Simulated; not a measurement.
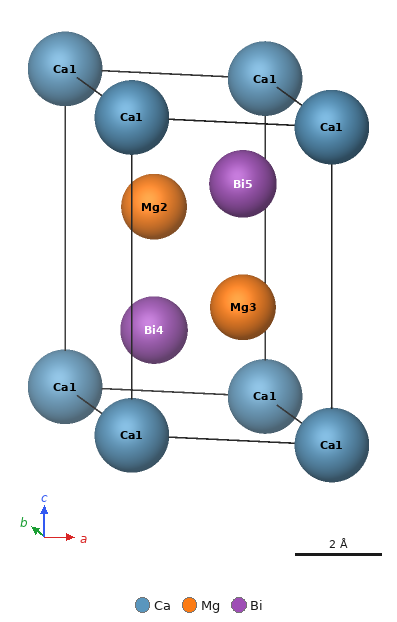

*The structure (spheres-only view of the cell of the calculation, seen slightly off an axis; atoms are numbered from 1 in the order of the input).*

Single-point calculation, with input and output: CaMg2Bi2

CaMg2Bi2 (P-3m1, 5 atoms in the cell), computed with DFT, PBE, plane waves, PAW, no spin polarisation.

The structure derives from an entry of the Crystallography Open Database. Figures and captions count atoms from 1; the log counts them from 0 in places.

The input
```yaml
crystal:
  lattice:
    - [4.7901303055, 0.0, 0.0]
    - [-2.3950651528, 4.148374532, 0.0]
    - [0.0, 0.0, 7.7281113902]
  atoms:
    - { symbol: Ca, position: [0.0, 0.0, 0.0] }
    - { symbol: Mg, position: [0.3333333333, 0.6666666667, 0.6276831558] }
    - { symbol: Mg, position: [0.6666666667, 0.3333333333, 0.3723168442] }
    - { symbol: Bi, position: [0.3333333333, 0.6666666667, 0.2394351] }
    - { symbol: Bi, position: [0.6666666667, 0.3333333333, 0.7605649] }
basis:
  ecutwfc: 420
kpoints:
  mp_grid: { grid: [6, 6, 2] }
  band_path:
    path:
      - [[0.0, 0.0, 0.0], [0.5, 0.0, 0.0], [0.33333333, 0.33333333, 0.0], [0.0, 0.0, 0.0], [0.0, 0.0, 0.5], [0.5, 0.0, 0.5], [0.33333333, 0.33333333, 0.5], [0.0, 0.0, 0.5]]
      - [[0.5, 0.0, 0.5], [0.5, 0.0, 0.0]]
      - [[0.33333333, 0.33333333, 0.5], [0.33333333, 0.33333333, 0.0]]
    npoints: 14
hamiltonian:
  xc: pbe
scf:
  occupations: { method: fixed }
  n_extra_bands: 12
output:
  forces: true
  stress: true
  eigenvalues: true
  populations: true
  dos: { projected: true, de: 0.02, nscf_kmesh: { grid: [9, 9, 3] } }
  bader: true
  write_density: true
  write_potential: true
  elf: true
  volumetric_format: npy
```

Run on 1 thread of Arm Neoverse V2, 24 GiB of memory available, shared host.

Launch command:
```bash
dft run input.yaml --threads 1 --pin off --max-ram 2560MiB --backend cpu --events-out ev --progress --plain --runs-dir out
```

Output
```
scf.n_extra_bands = 12 over 30 filled bands (N_el = 60.0): the run solves 42 bands
Engine: dft, aarch64-unknown-linux-gnu
Pseudopotentials: kind: paw
Pseudopotential: Ca, paw, valence charge 10, recommended cutoff 420 eV (normal), Ca.paw
Pseudopotential: Mg, paw, valence charge 10, recommended cutoff 420 eV (normal), Mg.paw
Pseudopotential: Bi, paw, valence charge 15, recommended cutoff 420 eV (normal), Bi.paw
Functional definition: PBE
  parameter kappa = 0.804
  parameter beta = 0.06672455060314922
  exchange = pbe_x(kappa = kappa, mu = beta*pi^2/3)
  correlation = pbe_c(beta = beta)
Crystal: 5 atoms, lattice volume = 153.567 Å³
Basis set: ecut = 420 eV, 2977 PW (Γ), exchange–correlation on 72×72×108 points (8 copies of the dense FFT grid, shifted against one another)
Bands: 42, of which v1, the nominal top of the filled ones, is band 30 counted from 1 (29 counted from 0)
Symmetry: 12 space group operations
Space group: P-3m1 (ITA 164), of the structure as read, at distance tolerance 5.4e-5 Å
k-points: 14 of 72
Non-local potential: Ca, projectors of the file, l = 0: 3, l = 1: 2, l = 2: 2
Non-local potential: Mg, projectors of the file, l = 0: 3, l = 1: 2, l = 2: 1
Non-local potential: Bi, projectors of the file, l = 0: 2, l = 1: 2, l = 2: 2, l = 3: 2
PAW form: soft (Blöchl's): semilocal exchange-correlation on the pseudo side does not see the compensation charge
PAW one-centre angular grid: Ca, 110 points (default); XC on 64 Gauss nodes
PAW one-centre angular grid: Mg, 110 points (default); XC on 64 Gauss nodes
PAW one-centre angular grid: Bi, 590 points (default); XC on 64 Gauss nodes
Initial density: superposition of atomic densities (neutral atoms: chi_scale 0, normalization atom), corrected by the library's trained network
Initial wavefunctions: pseudopotential atomic-orbital guess
Functional: x = pbe(κ = 0.804, μ = 0.2195149727645171), c = pbe(β = 0.06672455060314922)
SCF iter   1: F=—  HF=-30460.333483 eV  |F-HF|=—  |Δ(HF+E_count)|=         —  Δρ=1.86e-3  dr2=1.17e-2  ethr=1.77e-3  ⟨swp⟩=5.1  Hψ=2392  notcnv=0  defer=127
preconditioner: auto → Resta (q_TF=auto, 2.333 Å⁻¹)  ε∞=3.2  [insulator: Δε(μ)=0.425 eV  Ē_g=8.017 eV  n_scr=34 (ndim 8)  ℏωp=12.0 eV  f_vac=0.025  ε∞_Penn≈3.2]
SCF iter   2: F=—  HF=-30460.332551 eV  |F-HF|=—  |Δ(HF+E_count)|=   9.32e-4  Δρ=1.13e-3  dr2=3.75e-3  ethr=1.95e-5  ⟨swp⟩=2.6  Hψ=883  notcnv=0  defer=140
SCF iter   3: F=—  HF=-30460.332273 eV  |F-HF|=—  |Δ(HF+E_count)|=   2.78e-4  Δρ=3.46e-4  dr2=7.46e-4  ethr=6.25e-6  ⟨swp⟩=2.9  Hψ=681  notcnv=0  defer=139
SCF iter   4: F=—  HF=-30460.332202 eV  |F-HF|=—  |Δ(HF+E_count)|=   7.13e-5  Δρ=1.24e-4  dr2=3.94e-5  ethr=1.24e-6  ⟨swp⟩=2.4  Hψ=651  notcnv=0  defer=137
SCF iter   5: F=—  HF=-30460.332219 eV  |F-HF|=—  |Δ(HF+E_count)|=   1.68e-5  Δρ=3.27e-5  dr2=2.97e-6  ethr=6.56e-8  ⟨swp⟩=2.1  Hψ=855  notcnv=0  defer=127
SCF iter   6: F=—  HF=-30460.332220 eV  |F-HF|=—  |Δ(HF+E_count)|=   1.26e-6  Δρ=9.59e-6  dr2=2.21e-7  ethr=4.95e-9  ⟨swp⟩=2.0  Hψ=873  notcnv=0  defer=125
SCF iter   7: F=-30460.332220 eV  HF=-30460.332220 eV  |F-HF|=2.85e-8  |Δ(HF+E_count)|=   2.72e-7  Δρ=3.19e-6  dr2=3.07e-8  ethr=1.67e-10  ⟨swp⟩=20.4  Hψ=5847  notcnv=0
SCF 1 converged in 7 iterations: F = -30460.332220 eV  dr2 = 3.07e-8
  greatest PAW one-centre occupation: 1.000 electrons in one spin orbital (limit 2), on the Mg atom at site 2 (counted from 0), in its partial waves of l = 0
NSCF: frozen V_eff on 129 k-points
NSCF: frozen V_eff on 31 k-points
SCF converged after 7 iterations
Free energy (F): -30460.332220 eV
Harris-Foulkes:  -30460.332220 eV  (|F-HF|=2.85e-8)
Internal energy: -30460.332220 eV  (E = F + TS)
E sigma→0 (E₀):  -30460.332220 eV
Fermi energy:    7.369298 eV
--- Per-component energies (eV) ---
  E_band       = -1108.097838
  E_kinetic    = 1036.233621
  E_local      = -7462.934269  (includes V_loc(G=0)·N_el)
  E_nonlocal   = 1369.008122
  E_hartree    = 2588.772688
  E_xc         = -495.974084
  E_vxc        = -532.797866  (∫ρ·V_xc dr)
  E_paw        = -22771.594765  (= ΣΔE_a)
  E_vpaw       = -695.155877  (= ΣTr[D̂ρ^β])
  E_aug_tail   = -0.000891  (compensation charges beyond the density's cutoff)
  E_ewald      = -4723.842641
  E_smearing   = -0.000000  (= −TS)
  E_closure    = 0.000000  (closes the sum)
  Σ components = -30460.332220   (vs F -30460.332220, Δ=0.00e0)
--- Forces (eV/Å), atoms counted from 1 ---
  atom   1  Ca    -0.00000000     0.00000000     0.00000000
  atom   2  Mg     0.00000000     0.00000000    -0.00050237
  atom   3  Mg    -0.00000000    -0.00000000     0.00050237
  atom   4  Bi     0.00000000     0.00000000     0.00005144
  atom   5  Bi     0.00000000    -0.00000000    -0.00005144
  max |Σ_I F_I| component: 1.39e-17 eV/Å
--- Stress (GPa, compression-positive) ---
        0.000514       0.000000       0.000000
        0.000000       0.000514       0.000000
        0.000000       0.000000      -0.001350
  P = ⅓ Tr σ = -0.0001 GPa (-0.001 kbar)
--- Band table (eV; the first three rows and the last of 14) ---
  k-point 0: bands = ["-69.0076", "-69.0071", "-35.7638", "-35.7638", "-35.7607", "-35.7606", "-35.7606", "-35.7574", "-34.3431", "-15.3589", "-15.3571", "-15.3571", "-14.6114", "-14.6114", "-14.5953", "-14.5917", "-14.5886", "-14.5886", "-14.5776", "-14.5776", "-14.5732", "-14.5732", "-3.6130", "-2.9506", "3.1495", "6.1961", "6.1961", "7.2792", "7.2792", "7.3693", "7.8105", "8.2173", "9.5067", "9.6828", "9.6828", "10.2178", "10.2178", "10.9855", "10.9855", "12.2931", "13.0187", "13.3256"]
  k-point 1: bands = ["-69.0076", "-69.0071", "-35.7638", "-35.7638", "-35.7607", "-35.7606", "-35.7606", "-35.7574", "-34.3431", "-15.3589", "-15.3572", "-15.3572", "-14.6096", "-14.6096", "-14.5950", "-14.5920", "-14.5900", "-14.5900", "-14.5776", "-14.5776", "-14.5735", "-14.5735", "-3.3220", "-3.3036", "4.1332", "4.9661", "6.4941", "6.4941", "6.7918", "6.7918", "8.3292", "8.9740", "9.5562", "9.5562", "10.7073", "11.1507", "11.1507", "11.1581", "11.1581", "11.7271", "12.1056", "12.1056"]
  k-point 2: bands = ["-69.0076", "-69.0071", "-35.7639", "-35.7639", "-35.7616", "-35.7605", "-35.7596", "-35.7574", "-34.3430", "-15.3612", "-15.3578", "-15.3569", "-14.6102", "-14.6077", "-14.5948", "-14.5944", "-14.5903", "-14.5894", "-14.5767", "-14.5759", "-14.5741", "-14.5728", "-3.4898", "-2.9054", "3.3648", "5.1830", "5.7002", "6.0341", "6.9318", "7.0238", "8.8381", "8.9158", "9.6730", "9.9961", "10.1237", "10.3211", "10.5653", "11.0868", "11.7189", "11.9235", "12.6997", "12.7075"]
  k-point 13: bands = ["-69.0073", "-69.0073", "-35.7644", "-35.7634", "-35.7634", "-35.7601", "-35.7579", "-35.7579", "-34.3426", "-15.3682", "-15.3584", "-15.3584", "-14.6086", "-14.6021", "-14.6021", "-14.5914", "-14.5914", "-14.5904", "-14.5757", "-14.5737", "-14.5718", "-14.5718", "-2.8564", "-2.8564", "3.5727", "3.5727", "4.5925", "4.6564", "6.1599", "6.1599", "9.0201", "9.0201", "10.1192", "10.3909", "10.8134", "10.8134", "11.1186", "11.1186", "12.0807", "12.5491", "12.9349", "12.9349"]
--- Löwdin populations: 5 sites ---
  site symbol       q [e]
     0     Ca      8.4432
     1     Mg      8.7271
     2     Mg      8.7271
     3     Bi     16.7316
     4     Bi     16.7316
  spilling = 0.010656 (of n_electrons = 60.000000)
--- Bader charges: 5 sites ---
  site symbol  charge [e]  shift [e]
     0     Ca      1.3641     0.0000
     1     Mg      1.4256     0.0001
     2     Mg      1.4256     0.0001
     3     Bi     -2.1076     0.0001
     4     Bi     -2.1076     0.0001
  estimated error of the sums over rays = 3.4e-4 e
```

File bader_charges.tsv
```
# site	symbol	x_ang	y_ang	z_ang	partial_charge_e	electrons	volume_ang3	relative_density_drop	shared_charge_e	partial_wave_shift_e
# quadrature_error_electrons = 3.4e-4
0	Ca	0.0000	0.0000	0.0000	1.36411	18.63589	16.60	-	1.36411	0.00000
1	Mg	0.0000	2.7656	4.8508	1.42557	10.57443	9.50	-	1.42557	0.00006
2	Mg	2.3951	1.3828	2.8773	1.42557	10.57443	9.50	-	1.42557	0.00006
3	Bi	0.0000	2.7656	1.8504	-2.10759	85.10759	58.98	-	-2.10759	0.00006
4	Bi	2.3951	1.3828	5.8777	-2.10764	85.10764	58.98	-	-2.10764	0.00006
```

Key numbers

- outcome: converged
- space group (tolerance 0.01 Å): P-3m1 (164)
- electrons treated: 60
- free energy: −30460.3322 eV
- Fermi energy: 7.369 eV
- gap on the k-point mesh: 0.44 eV
- gap on the band path: 0.44 eV
- pressure: 0.00 GPa
- largest force (length of the vector): 0.001 eV/Å
- wall time: 55 s
- peak memory: 0.64 GiB

Notes

These settings are looser than, or depart from, a standard set-up, so the numbers are not reference values for this system. Spin–orbit coupling is left out, which matters for Bi.
